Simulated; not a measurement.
# BeCo: competing magnetic orders

Which arrangement of moments is lowest in this cell of BeCo? Methods of the runs shown: PAW and LAPW. Its runs: parallel moments (PAW and LAPW); no spin polarisation (PAW); moments start +- (PAW and LAPW).

Program: an electronic-structure code. Level of theory: DFT PBE, with the methods named in each step. These are calculated values, not measurements.

**1. Starting point**

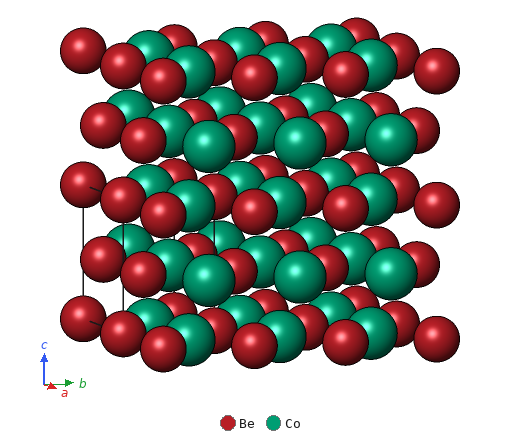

The starting structure, seen slightly off an axis (beryllium red, cobalt teal). 2×3×2 cells are drawn. Atoms on the faces are drawn again on the opposite ones.

Coordinates:

```
Be Co
1.0
     0.00000    2.60600    2.60600
     2.60600    0.00000    0.00000
     0.00000    2.60600   -2.60600
Be Co
2 2
Direct
  0.00000 0.00000 0.00000
  0.50000 0.00000 0.50000
  0.50000 0.50000 0.00000
  0.00000 0.50000 0.50000
```

In patterns such as +-, the signs follow the magnetic atoms in the order of the input.

Atoms are numbered in the order of the input: Be1, Be2, Co3, Co4.

**2. Parallel moments, PAW**

input.yaml

```yaml
crystal:
  lattice:
    - [0.0, 2.606, 2.606]
    - [2.606, 0.0, 0.0]
    - [0.0, 2.606, -2.606]
  atoms:
    - { symbol: Be, position: [0.0, 0.0, 0.0] }
    - { symbol: Be, position: [0.5, 0.0, 0.5] }
    - { symbol: Co, position: [0.5, 0.5, 0.0], spin: 2.0 }
    - { symbol: Co, position: [0.0, 0.5, 0.5], spin: 2.0 }
magnetization:
  spin_polarized: true
kpoints:
  mp_grid: { grid: [8, 11, 8] }
scf:
  occupations: { method: fermi_dirac, width: 0.05 }
  lower_state_search: "off"
hamiltonian:
  xc: pbe
  pseudopotentials: { kind: paw }
output:
  forces: true
  stress: true
  eigenvalues: true
  populations: true
  write_density: true
  write_potential: true
  elf: true
  volumetric_format: npy
```

The run is started by

```
dft run input.yaml --threads 2 --pin off --max-ram 6144MiB --backend cpu --events-out ev --progress --plain --runs-dir out
```

Log, cut to the lines that bear on the results:

```text
[...]
Pseudopotentials: kind: paw
Pseudopotential: Be, paw, valence charge 2, recommended cutoff 420 eV (normal)
Pseudopotential: Co, paw, valence charge 17, recommended cutoff 420 eV (normal)
Functional definition: PBE
[...]
Crystal: 4 atoms, lattice volume = 35.396 Å³
Basis set: ecut = 420 eV, 697 PW (Γ), exchange–correlation on 50×36×50 points (8 copies of the dense FFT grid, shifted against one another)
Bands: 26, of which v1, the nominal top of the filled ones, is band 19 counted from 1 (18 counted from 0)
Symmetry: 32 space group operations
Space group: Pm-3m (ITA 221), of the structure as read, at distance tolerance 3.3e-5 Å
Magnetic group: BNS 221.92 (UNI 1594), of the structure as read, at distance tolerance 3.3e-5 Å
k-points: 90 of 704
[...]
Starting moments: Σ|m| = 4 μB on 2 of 4 sites
[...]
SCF iter   1: F=—  HF=-10438.598405 eV  |F-HF|=—  |Δ(HF+E_count)|=         —  Δρ=1.14e-1 (↑1.14e-1 ↓5.58e-2)  dr2=9.10e-1  dr2_m=2.25e0  M=1.859 μB ∫|m|=2.286 μB  β_m=0.30  ethr=2.36e-3  ⟨swp⟩=1.0  Hψ=24812  notcnv=0
[...]
spin=Collinear: Kerker preconditioning applied to the charge; magnetization (m = ρ↑ − ρ↓) channel mixes plain (no charge-response kernel on spin).
[...]
spin-set hold released at iteration 6 (site moments contracting): the magnetisation degrees of freedom join the quasi-Newton model from the next iteration; the mixer history was flushed
[...]
SCF iter  16: F=-10439.035289 eV  HF=-10439.035289 eV  |F-HF|=1.08e-9  |Δ(HF+E_count)|=   5.10e-9  Δρ=1.38e-6 (↑1.04e-6 ↓1.38e-6)  dr2=1.36e-9  dr2_m=3.24e-11  M=0.717 μB ∫|m|=0.858 μB  ethr=4.77e-12  ⟨swp⟩=4.5  Hψ=23065  notcnv=0
[...]
SCF converged after 16 iterations
Magnetization: 0.7169 μB (19.3584 up, 18.6416 down)
Absolute magnetization: 0.8575 μB (∫|ρ↑−ρ↓|, with the PAW one-centre terms)
Spin contamination: 0.0053 ħ² per cell (⟨S²⟩ above its minimum at these occupations)
Per-site moments (μB) at R_I (Å): [(-0.02051802789169629, 0.9309556584331771), (-0.02051802789169629, 0.9309556584331771), (0.386482502543611, 0.9309556584331771), (0.3864825025436111, 0.9309556584331771)]
Free energy (F): -10439.035289 eV
[...]
E sigma→0 (E₀):  -10439.019942 eV
Entropy (-TS):   -0.030693 eV (-7.673 meV/atom)
Fermi energy:    14.426794 eV
[...]
--- Forces (eV/Å), atoms counted from 1 ---
  atom   1  Be     0.00000000     0.00000000    -0.00000000
  atom   2  Be     0.00000000     0.00000000    -0.00000000
  atom   3  Co     0.00000000    -0.00000000     0.00000000
  atom   4  Co     0.00000000     0.00000000    -0.00000000
[...]
--- Stress (GPa, compression-positive) ---
       -2.995994       0.000000       0.000000
        0.000000      -2.973659      -0.000000
        0.000000      -0.000000      -2.973659
  P = ⅓ Tr σ = -2.9811 GPa (-29.811 kbar)
--- Band table (eV; the first three rows and the last of 180) ---
[... band rows left out ...]
[...]
--- Löwdin populations: 4 sites ---
  site symbol       q [e]    m [muB]
     0     Be      1.0297    -0.0067
     1     Be      1.0297    -0.0067
     2     Co     17.2206     0.3909
     3     Co     17.2206     0.3909
  spilling = 0.039460 (of n_electrons = 38.000000)
```

Wall time 7.6 s (2 threads of AMD EPYC 7B13 (Zen 3), shared host); peak memory 0.46 GiB.

Read from it: total moment 0.72 μB; site moments Be1 -0.02, Be2 -0.02, Co3 0.39, Co4 0.39 μB; pressure -2.98 GPa; no gap.

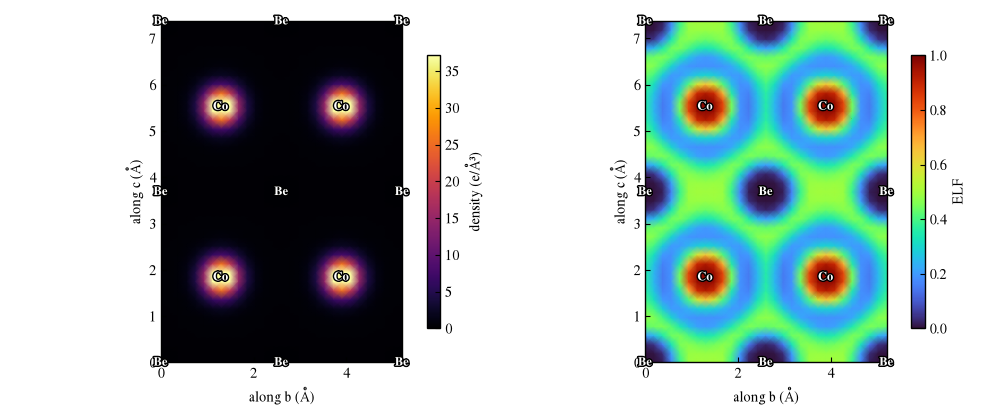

Density (left) and ELF (right) in a lattice plane of the grid's cell (edges 2.61 and 3.69 Å, at 0.000 of the third edge), which holds Be and Co. Only atoms in the plane are labelled; the density scale stops at 37.12 e/Å³. Both are smooth fields of the valence electrons: close to the nuclei they are not physical.

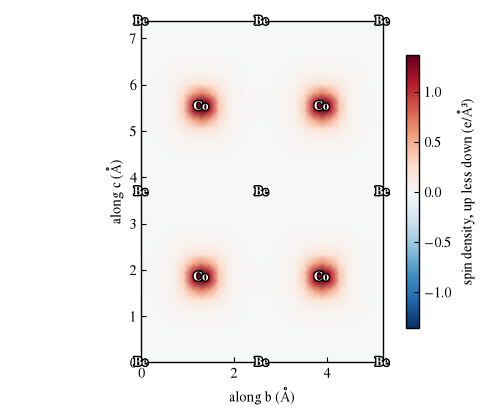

Spin density in a lattice plane of the grid's cell (edges 2.61 and 3.69 Å, at 0.000 of the third edge), which holds Be and Co.

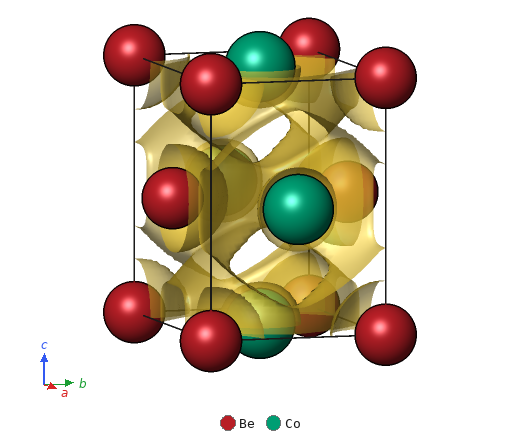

Surface of ELF = 0.42, drawn in one cell.

Outside the cores ELF peaks at 0.50 on the Be–Be line, 1.1 Å from Be; 0.48 in the shell around Be, 1.0 Å from Be.

**3. Parallel moments, LAPW**

input.yaml

```yaml
crystal:
  lattice:
    - [0.0, 2.606, 2.606]
    - [2.606, 0.0, 0.0]
    - [0.0, 2.606, -2.606]
  atoms:
    - { symbol: Be, position: [0.0, 0.0, 0.0] }
    - { symbol: Be, position: [0.5, 0.0, 0.5] }
    - { symbol: Co, position: [0.5, 0.5, 0.0], spin: 0.4 }
    - { symbol: Co, position: [0.0, 0.5, 0.5], spin: 0.4 }
magnetization:
  spin_polarized: true
kpoints:
  mp_grid: { grid: [8, 11, 8] }
scf:
  occupations: { method: fermi_dirac, width: 0.05 }
  lower_state_search: "off"
hamiltonian:
  xc: pbe
  pseudopotentials: { kind: all_electron, lapw: { basis_error: 0.0005 } }
output:
  forces: true
  stress: true
  eigenvalues: true
  populations: true
```

The run is started by

```
dft run input.yaml --threads 2 --pin off --max-ram 6144MiB --backend cpu --events-out ev --progress --plain --runs-dir out
```

Log, cut to the lines that bear on the results:

```text
Be: projections on atomic orbitals take those of the free atom 1s2 2s2, of charge +0.00 (hamiltonian.pseudopotentials.projection_atoms)
Co: projections on atomic orbitals take those of the free atom 1s2 2s2 2p6 3s2 3p6 3d7 4s2, of charge +0.00 (hamiltonian.pseudopotentials.projection_atoms)
LAPW: plane waves up to 8.849 Å⁻¹, error target 5.0e-4 eV per atom; small_component_spin mean_spin; Be in spheres of 0.954 Å, 4 of its electrons in bands, Dirac shells []; Co in spheres of 1.303 Å, 17 of its electrons in bands, Dirac shells []
[...]
Pseudopotentials: kind: all_electron
Pseudopotential: Be, LAPW, valence charge 4, Koelling and Harmon's equation, gaussian nucleus
Pseudopotential: Co, LAPW, valence charge 17, Koelling and Harmon's equation, gaussian nucleus
[... 1 set-up line as earlier in the session ...]
[...]
Crystal: 4 atoms, lattice volume = 35.396 Å³
[...]
Free energy (F): -76640.187793 eV
[...]
E sigma→0 (E₀):  -76640.172433 eV
Entropy (-TS):   -0.030721 eV (-7.680 meV/atom)
Fermi energy:    14.888419 eV
[...]
--- Forces (eV/Å), atoms counted from 1 ---
  atom   1  Be    -0.00000000     0.00000000    -0.00000000
  atom   2  Be    -0.00000000    -0.00000000     0.00000000
  atom   3  Co     0.00000000    -0.00000000     0.00000000
  atom   4  Co     0.00000000    -0.00000000     0.00000000
[...]
--- Stress (GPa, compression-positive) ---
       -3.056718       0.000000      -0.000000
        0.000000      -3.032360      -0.000000
       -0.000000      -0.000000      -3.032360
  P = ⅓ Tr σ = -3.0405 GPa (-30.405 kbar)
--- Band table (eV; the first three rows and the last of 180) ---
[... band rows left out ...]
[...]
--- Löwdin populations: 4 sites ---
  site symbol       q [e]    m [muB]
     0     Be      3.0539    -0.0070
     1     Be      3.0539    -0.0070
     2     Co     27.2007     0.3916
     3     Co     27.2007     0.3916
  spilling = 0.024044 (of n_electrons = 62.000000)
```

Wall time 40 s (2 threads of AMD EPYC 7B13 (Zen 3), shared host); peak memory 0.82 GiB.

Result: total moment 0.72 μB; site moments Be1 -0.02, Be2 -0.02, Co3 0.39, Co4 0.39 μB; pressure -3.04 GPa; no gap.

**4. No spin polarisation, PAW**

input.yaml

```yaml
crystal:
  lattice:
    - [0.0, 2.606, 2.606]
    - [2.606, 0.0, 0.0]
    - [0.0, 2.606, -2.606]
  atoms:
    - { symbol: Be, position: [0.0, 0.0, 0.0] }
    - { symbol: Be, position: [0.5, 0.0, 0.5] }
    - { symbol: Co, position: [0.5, 0.5, 0.0] }
    - { symbol: Co, position: [0.0, 0.5, 0.5] }
kpoints:
  mp_grid: { grid: [8, 11, 8] }
scf:
  occupations: { method: fermi_dirac, width: 0.05 }
  lower_state_search: "off"
hamiltonian:
  xc: pbe
  pseudopotentials: { kind: paw }
output:
  forces: true
  stress: true
  eigenvalues: true
```

The run is started by

```
dft run input.yaml --threads 2 --pin off --max-ram 6144MiB --backend cpu --events-out ev --progress --plain --runs-dir out
```

Log, cut to the lines that bear on the results:

```text
[...]
[... 4 set-up lines as earlier in the session ...]
[...]
Crystal: 4 atoms, lattice volume = 35.396 Å³
Basis set: ecut = 420 eV, 697 PW (Γ), exchange–correlation on 50×36×50 points (8 copies of the dense FFT grid, shifted against one another)
Bands: 23, of which v1, the nominal top of the filled ones, is band 19 counted from 1 (18 counted from 0)
[... 2 set-up lines as earlier in the session ...]
k-points: 90 of 704
[...]
SCF iter   1: F=—  HF=-10439.021165 eV  |F-HF|=—  |Δ(HF+E_count)|=         —  Δρ=2.27e-3  dr2=7.77e-4  ethr=1.77e-3  ⟨swp⟩=5.6  Hψ=8208  notcnv=0
[...]
SCF iter   6: F=-10439.021269 eV  HF=-10439.021269 eV  |F-HF|=2.57e-9  |Δ(HF+E_count)|=   8.90e-8  Δρ=6.97e-6  dr2=7.14e-9  ethr=2.63e-10  ⟨swp⟩=4.3  Hψ=7422  notcnv=0
[...]
SCF converged after 6 iterations
Free energy (F): -10439.021269 eV
[...]
E sigma→0 (E₀):  -10439.000789 eV
Entropy (-TS):   -0.040960 eV (-10.240 meV/atom)
Fermi energy:    14.364884 eV
[...]
--- Forces (eV/Å), atoms counted from 1 ---
  atom   1  Be     0.00000000    -0.00000000    -0.00000000
  atom   2  Be    -0.00000000     0.00000000    -0.00000000
  atom   3  Co    -0.00000000     0.00000000    -0.00000000
  atom   4  Co    -0.00000000    -0.00000000    -0.00000000
[...]
--- Stress (GPa, compression-positive) ---
       -3.281194       0.000000      -0.000000
        0.000000      -3.341423       0.000000
       -0.000000      -0.000000      -3.341423
  P = ⅓ Tr σ = -3.3213 GPa (-33.213 kbar)
--- Band table (eV; the first three rows and the last of 90) ---
[... band rows left out ...]
[...]
```

Wall time 1.7 s (2 threads of AMD EPYC 7B13 (Zen 3), shared host); peak memory 0.41 GiB.

In short: pressure -3.32 GPa; no gap.

**5. Moments start +-, PAW**

input.yaml: that of step 4 with these lines changed.

```diff
@@ -8,4 +8,6 @@
     - { symbol: Be, position: [0.5, 0.0, 0.5] }
-    - { symbol: Co, position: [0.5, 0.5, 0.0] }
-    - { symbol: Co, position: [0.0, 0.5, 0.5] }
+    - { symbol: Co, position: [0.5, 0.5, 0.0], spin: 0.4 }
+    - { symbol: Co, position: [0.0, 0.5, 0.5], spin: -0.4 }
+magnetization:
+  spin_polarized: true
 kpoints:
@@ -22 +24,6 @@
   eigenvalues: true
+  populations: true
+  write_density: true
+  write_potential: true
+  elf: true
+  volumetric_format: npy
```

The run is started by

```
dft run input.yaml --threads 2 --pin off --max-ram 6144MiB --backend cpu --events-out ev --progress --plain --runs-dir out
```

Log, cut to the lines that bear on the results:

```text
[...]
[... 4 set-up lines as earlier in the session ...]
[...]
Crystal: 4 atoms, lattice volume = 35.396 Å³
Basis set: ecut = 420 eV, 697 PW (Γ), exchange–correlation on 50×36×50 points (8 copies of the dense FFT grid, shifted against one another)
Bands: 24, of which v1, the nominal top of the filled ones, is band 19 counted from 1 (18 counted from 0)
Symmetry: 16 space group operations
Space group: P4/mmm (ITA 123), of the structure as read, at distance tolerance 3.3e-5 Å
Magnetic group: BNS 123.349 (UNI 1009), of the structure as read, at distance tolerance 3.3e-5 Å
k-points: 90 of 704
[...]
Starting moments: Σ|m| = 0.8 μB on 2 of 4 sites
Starting magnetic order: antiferromagnet; a translation exchanges its spin sublattices: spin-degenerate at every k-point
[...]
WARN: the starting moments were not kept: the SCF closed with an absolute magnetisation of 5.4e-6 μB, where they sum to 0.8 μB in size (2 sites). That is at most 0.1 of that sum. Measured as dr2_m measures the in/out step, that magnetisation stands 1.8e-11 eV from none, at or under the [...]
Free energy (F): -10439.021269 eV
[...]
E sigma→0 (E₀):  -10439.000789 eV
Entropy (-TS):   -0.040960 eV (-10.240 meV/atom)
Fermi energy:    14.364915 eV
[...]
--- Forces (eV/Å), atoms counted from 1 ---
  atom   1  Be     0.00000000     0.00000000     0.00000000
  atom   2  Be     0.00000000     0.00000000     0.00000000
  atom   3  Co     0.00000000    -0.00000000     0.00000000
  atom   4  Co     0.00000000     0.00000000    -0.00000000
[...]
--- Stress (GPa, compression-positive) ---
       -3.281114       0.000000      -0.000000
        0.000000      -3.341423      -0.000000
       -0.000000      -0.000000      -3.341423
  P = ⅓ Tr σ = -3.3213 GPa (-33.213 kbar)
--- Band table (eV; the first three rows and the last of 180) ---
[... band rows left out ...]
[...]
--- Löwdin populations: 4 sites ---
  site symbol       q [e]    m [muB]
     0     Be      1.0284    -0.0000
     1     Be      1.0284    -0.0000
     2     Co     17.2248    -0.0000
     3     Co     17.2248     0.0000
  spilling = 0.039308 (of n_electrons = 38.000000)
```

Caution: the run may have ended on a state that is not the lowest.

It took 11 s on 2 threads of AMD EPYC 7B13 (Zen 3), shared host; peak memory 0.47 GiB.

In short: total moment 0.00 μB; site moments Be1 0.00, Be2 0.00, Co3 0.00, Co4 0.00 μB; pressure -3.32 GPa; no gap.

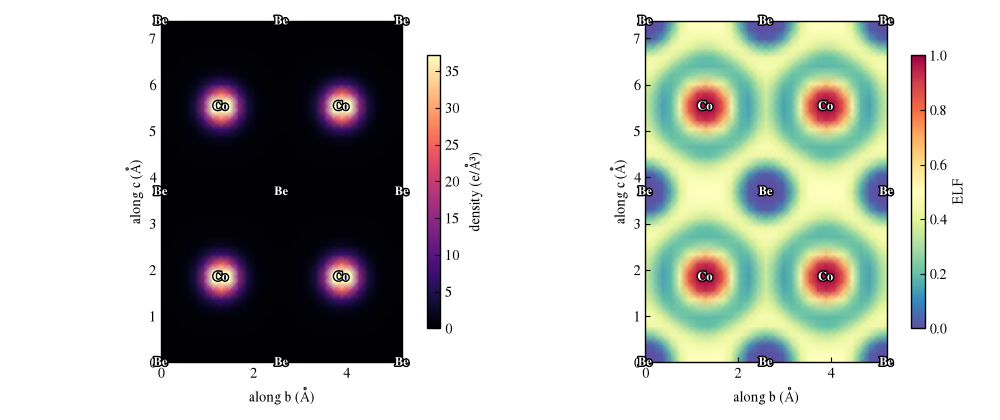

Density (left) and ELF (right) in a lattice plane of the grid's cell (edges 2.61 and 3.69 Å, at 0.000 of the third edge), which holds Be and Co. Only atoms in the plane are labelled; the density scale stops at 37.12 e/Å³. Both are smooth fields of the valence electrons: close to the nuclei they are not physical.

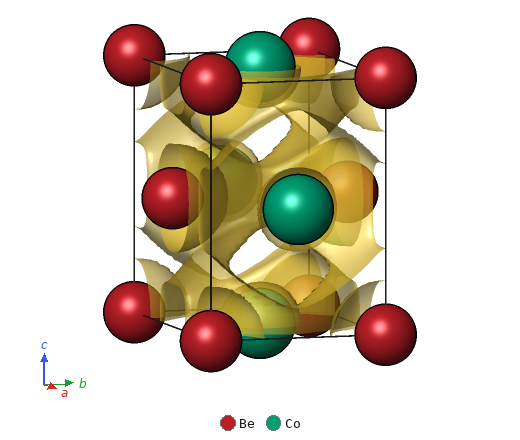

Surface of ELF = 0.42, drawn in one cell.

The highest ELF values outside the cores: 0.50 on the Be–Be line, 1.1 Å from Be; 0.48 in the shell around Be, 1.0 Å from Be.

**6. Moments start +-, LAPW**

input.yaml: that of step 5 with these lines changed.

```diff
@@ -19,3 +19,3 @@
   xc: pbe
-  pseudopotentials: { kind: paw }
+  pseudopotentials: { kind: all_electron, lapw: { basis_error: 0.0005 } }
 output:
@@ -25,5 +25 @@
   populations: true
-  write_density: true
-  write_potential: true
-  elf: true
-  volumetric_format: npy
```

The run is started by

```
dft run input.yaml --threads 2 --pin off --max-ram 6144MiB --backend cpu --events-out ev --progress --plain --runs-dir out
```

Log, cut to the lines that bear on the results:

```text
Be: projections on atomic orbitals take those of the free atom 1s2 2s2, of charge +0.00 (hamiltonian.pseudopotentials.projection_atoms)
Co: projections on atomic orbitals take those of the free atom 1s2 2s2 2p6 3s2 3p6 3d7 4s2, of charge +0.00 (hamiltonian.pseudopotentials.projection_atoms)
LAPW: plane waves up to 8.849 Å⁻¹, error target 5.0e-4 eV per atom; small_component_spin mean_spin; Be in spheres of 0.954 Å, 4 of its electrons in bands, Dirac shells []; Co in spheres of 1.303 Å, 17 of its electrons in bands, Dirac shells []
[...]
[... 4 set-up lines as earlier in the session ...]
[...]
Crystal: 4 atoms, lattice volume = 35.396 Å³
Basis set: ecut = 298.37173172676853 eV, 399 PW (Γ), exchange–correlation at level 2
[...]
WARN: the starting moments were not kept: the SCF closed with an absolute magnetisation of 6.9e-7 μB, where they sum to 0.8 μB in size (2 sites). That is at most 0.1 of that sum. Measured as dr2_m measures the in/out step, that magnetisation stands 2.4e-15 eV from none, at or under the [...]
Per-site moments (μB) at R_I (Å): [(0.0, 0.9538621880486007), (0.0, 0.9538621880486007), (4.665471386999798e-8, 1.3029999805837793), (-4.665471386999798e-8, 1.3029999805837793)]
Free energy (F): -76640.173576 eV
[...]
E sigma→0 (E₀):  -76640.153085 eV
Entropy (-TS):   -0.040981 eV (-10.245 meV/atom)
Fermi energy:    14.826051 eV
[...]
--- Forces (eV/Å), atoms counted from 1 ---
  atom   1  Be     0.00000000     0.00000000    -0.00000000
  atom   2  Be     0.00000000     0.00000000    -0.00000000
  atom   3  Co     0.00000000    -0.00000000     0.00000000
  atom   4  Co     0.00000000    -0.00000000     0.00000000
[...]
--- Stress (GPa, compression-positive) ---
       -3.341148       0.000000      -0.000000
        0.000000      -3.401472       0.000000
       -0.000000       0.000000      -3.401472
  P = ⅓ Tr σ = -3.3814 GPa (-33.814 kbar)
--- Band table (eV; the first three rows and the last of 180) ---
[... band rows left out ...]
[...]
--- Löwdin populations: 4 sites ---
  site symbol       q [e]    m [muB]
     0     Be      3.0526    -0.0000
     1     Be      3.0526    -0.0000
     2     Co     27.2049     0.0000
     3     Co     27.2049    -0.0000
  spilling = 0.023951 (of n_electrons = 62.000000)
```

It took 37 s on 2 threads of AMD EPYC 7B13 (Zen 3), shared host; peak memory 0.82 GiB.

In short: total moment 0.00 μB; site moments Be1 0.00, Be2 0.00, Co3 0.00, Co4 0.00 μB; pressure -3.38 GPa; no gap.

**7. All runs together**

The reference is each method's run with parallel moments; energies are per magnetic atom (2 in the cell).

| run | method | energy from the method's reference (meV/magnetic atom) | total moment (μB) | largest site moment (μB) | final signs, all atoms | cycles | time |
| --- | --- | --- | --- | --- | --- | --- | --- |
| parallel moments | LAPW | 0.0 | 0.72 | 0.39 | 00++ | 13 | 40 s |
| moments start +- | LAPW | 7.1 | 0.00 | 0.00 | 0000 | 22 | 37 s |
| parallel moments | PAW | 0.0 | 0.72 | 0.39 | 00++ | 16 | 7.6 s |
| no spin polarisation | PAW | 7.0 | – | – | – | 6 | 1.7 s |
| moments start +- | PAW | 7.0 | 0.00 | 0.00 | 0000 | 27 | 11 s |

Final signs are given up to a flip of all moments, with 0 for moments under 0.1 μB.

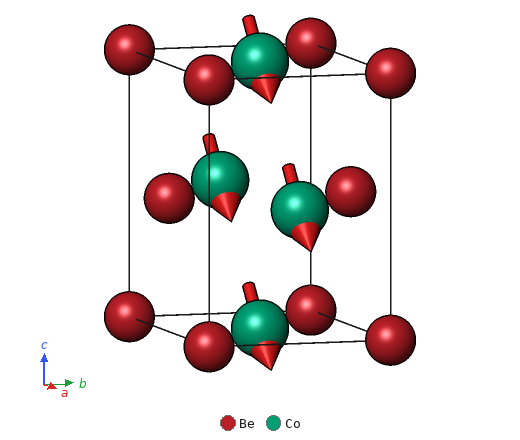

The moments that the run «parallel moments» ended with, as arrows in the typed cell; without spin-orbit coupling their axis is arbitrary and drawn along z.

**8. Outcome**

```
     quantity                                                         value
lowest (LAPW)  parallel moments, 0.0 meV a magnetic atom from the reference
 lowest (PAW)  parallel moments, 0.0 meV a magnetic atom from the reference
```

**Reading.** By LAPW the lowest run is «parallel moments», 7.1 meV a magnetic atom under «moments start +-». By PAW the lowest run is «parallel moments», 7.0 meV a magnetic atom under «moments start +-». In «moments start +-» the moments died away, leaving the non-magnetic state, a higher solution that the SCF fell into. A run can end in another pattern than it began with. Only this cell's orders were tried, so longer waves of spin are out of reach. The magnetic state is the one reached from the start moments in this cell; it needn't be the ground state. The k mesh (8×11×8) wasn't tested for convergence.
